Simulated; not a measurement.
# Geometry relaxation of HF

System: HF.
Method: RKS PBE0-D4/def2-TZVP.

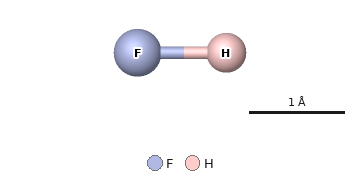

The structure as given in the input (ball-and-stick view, seen on its broad side). Bond lengths as drawn: F–H 0.93 Å.

Results in brief:

| quantity | value |
| --- | --- |
| outcome | converged |
| total energy | −2731.8032 eV |
| mean-field energy | −2731.8017 eV |
| dispersion energy | −0.0015 eV |
| SCF solution under orbital rotations | stable |
| largest force (length of the vector) at the end | 0.001 eV/Å |
| dipole moment | 1.93 D |
| hardware | 4 threads of Arm Neoverse V1, 23 GiB of memory available, shared host |
| wall time | 0.55 s (CPU time 1.4 s) |
| peak memory | 0.5 GiB |

Input file:
```yaml
crystal:
  periodic: [false, false, false]
  atoms:
    - {symbol: F, position_ang: [2.183274, -0.192307, 0.822056]}
    - {symbol: H, position_ang: [2.004141, 0.342943, 0.077300]}
basis:
  gaussian: {orbitals: def2-TZVP}
hamiltonian: {xc: pbe0, dispersion: d4}
relax: {f_tol: 0.005, max_steps: 200}
```

Launched with:
```bash
dft run in.yaml --threads 4 --pin off --events-out ev --progress --plain --max-ram 9574MiB
```

Output:
```
Functional definition: PBE0
  name "PBE0"
  cite "Adamo & Barone, J. Chem. Phys. 110, 6158 (1999) doi:10.1063/1.478522"
  cite "Perdew, Burke & Ernzerhof, Phys. Rev. Lett. 77, 3865 (1996) doi:10.1103/PhysRevLett.77.3865"
  parent pbe
  parameter a = 0.25
  parameter kappa = 0.804
  parameter beta = 0.06672455060314922
  exchange = (1 - a)*pbe_x(kappa = kappa, mu = beta*pi^2/3) + a*exact_x
  correlation = pbe_c(beta = beta)
200 factors; their error is unknown
mean field evaluation 1: about -2730.4146 eV, gradient 3.1e1 eV
mean field evaluation 2: about -2729.1042 eV, gradient 4.6e1 eV
mean field evaluation 4: about -2731.7829 eV, gradient 1.3e-1 eV
mean field evaluation 8: about -2731.7956 eV, gradient 1.1e-2 eV
mean field -2731.79559753 eV, -100.3916365316 hartree, gradient 6.8e-6 eV, S^2 0.000000; 0 other end points of the search recorded, 0 dependent functions left out
the calculation of the forces begins
reference -2731.79560618 eV, -100.3916368494 hartree; 5, 5 occupied and 32, 32 virtual orbitals, 200 factors
relax step   1: F+E_penalty+E_count = -2731.79711555 eV  Δ(F+E_penalty+E_count) = +0.000e0 eV  max|allowed force component| = 6.624e-1 eV/Å  Δτ_max = 0.0000 Å  (21 SCF iters, accepted)
these checks for a lower state are left out or cut short: starts, cluster_reference, orbital_swaps, neighbouring_geometries, increment
200 factors; their error is unknown
mean field evaluation 16: about -2731.7887 eV, gradient 1.4e-3 eV
mean field -2731.80142504 eV, -100.3918506886 hartree, gradient 2.5e-5 eV, S^2 0.000000; 0 other end points of the search recorded, 0 dependent functions left out
the calculation of the forces begins
reference -2731.80143352 eV, -100.3918510003 hartree; 5, 5 occupied and 32, 32 virtual orbitals, 200 factors
relax step   2: F+E_penalty+E_count = -2731.80293932 eV  Δ(F+E_penalty+E_count) = -5.824e-3 eV  max|allowed force component| = 1.443e-1 eV/Å  Δτ_max = 0.0057 Å  (25 SCF iters, accepted)
these checks for a lower state are left out or cut short: starts, cluster_reference, orbital_swaps, neighbouring_geometries, increment
200 factors; their error is unknown
mean field -2731.80169961 eV, -100.3918607789 hartree, gradient 2.5e-5 eV, S^2 0.000000; 0 other end points of the search recorded, 0 dependent functions left out
the calculation of the forces begins
reference -2731.80170804 eV, -100.3918610889 hartree; 5, 5 occupied and 32, 32 virtual orbitals, 200 factors
relax step   3: F+E_penalty+E_count = -2731.80321287 eV  Δ(F+E_penalty+E_count) = -2.735e-4 eV  max|allowed force component| = 5.527e-3 eV/Å  Δτ_max = 0.0016 Å  (25 SCF iters, accepted)
these checks for a lower state are left out or cut short: starts, cluster_reference, orbital_swaps, neighbouring_geometries, increment
200 factors; their error is unknown
mean field evaluation 32: about -2731.7890 eV, gradient 2.0e-5 eV
mean field -2731.80169996 eV, -100.3918607918 hartree, gradient 2.5e-5 eV, S^2 0.000000; 0 other end points of the search recorded, 0 dependent functions left out
the calculation of the forces begins
reference -2731.80170840 eV, -100.3918611018 hartree; 5, 5 occupied and 32, 32 virtual orbitals, 200 factors
relax step   4: F+E_penalty+E_count = -2731.80321326 eV  Δ(F+E_penalty+E_count) = -3.906e-7 eV  max|allowed force component| = 6.403e-4 eV/Å  Δτ_max = 0.0001 Å  (25 SCF iters, accepted)
```

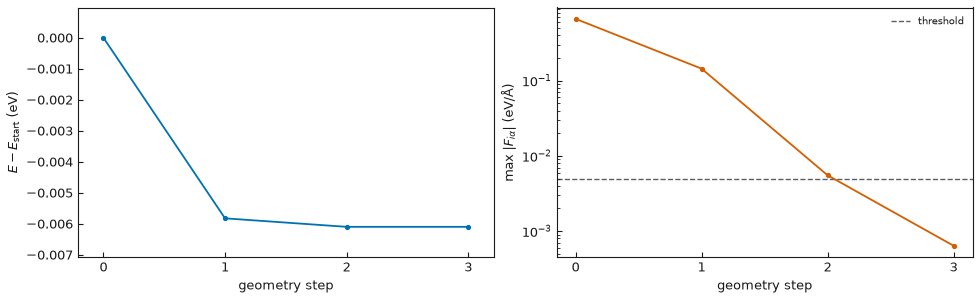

Progress of the relaxation, step by step (the first geometry is step 0 here and step 1 in the log). The largest moves after the best rigid fit, 0.007 Å, are those of F1 and H2. Largest moves by element: H 0.007 Å, F 0.007 Å. Distances before and after: F1–H2 0.934 → 0.920 Å. Over 3 geometry steps the energy falls by 0.006 eV. Largest force component: 0.66 eV/Å at the start, 0.00064 eV/Å at the end. (Atoms are counted from 1 in the order of the input.)

```
200 factors; their error is unknown
mean field -2731.80169996 eV, -100.3918607918 hartree, gradient 2.5e-5 eV, S^2 0.000000; 1 other end points of the search recorded, 0 dependent functions left out
the calculation of the forces begins
reference -2731.80170840 eV, -100.3918611018 hartree; 5, 5 occupied and 32, 32 virtual orbitals, 200 factors
Total energy: -2731.80322169 eV, -100.3919167145 hartree
Atom 0 at     2.181893    -0.188181     0.816315 Å, force    -0.000154     0.000460    -0.000640 eV/Å
Atom 1 at     2.005522     0.338817     0.083041 Å, force     0.000154    -0.000460     0.000640 eV/Å
Dipole moment:    -0.076836     0.229587    -0.319452 e Å
```

Trajectory as extended XYZ (Å, eV, eV/Å), 4 frames, from step=1 to step=4:
```
2
Properties=species:S:1:pos:R:3:forces:R:3 step=1 energy=-2731.79712
F     2.1833   -0.1923    0.8221   -0.1593   0.4760  -0.6624
H     2.0041    0.3429    0.0773    0.1593  -0.4760   0.6624
2
Properties=species:S:1:pos:R:3:forces:R:3 step=2 energy=-2731.80294
F     2.1822   -0.1890    0.8175   -0.0347   0.1037  -0.1443
H     2.0052    0.3397    0.0818    0.0347  -0.1037   0.1443
2
Properties=species:S:1:pos:R:3:forces:R:3 step=3 energy=-2731.80321
F     2.1819   -0.1881    0.8163    0.0013  -0.0040   0.0055
H     2.0055    0.3388    0.0831   -0.0013   0.0040  -0.0055
2
Properties=species:S:1:pos:R:3:forces:R:3 step=4 energy=-2731.80321
F     2.1819   -0.1882    0.8163   -0.0002   0.0005  -0.0006
H     2.0055    0.3388    0.0830    0.0002  -0.0005   0.0006
```
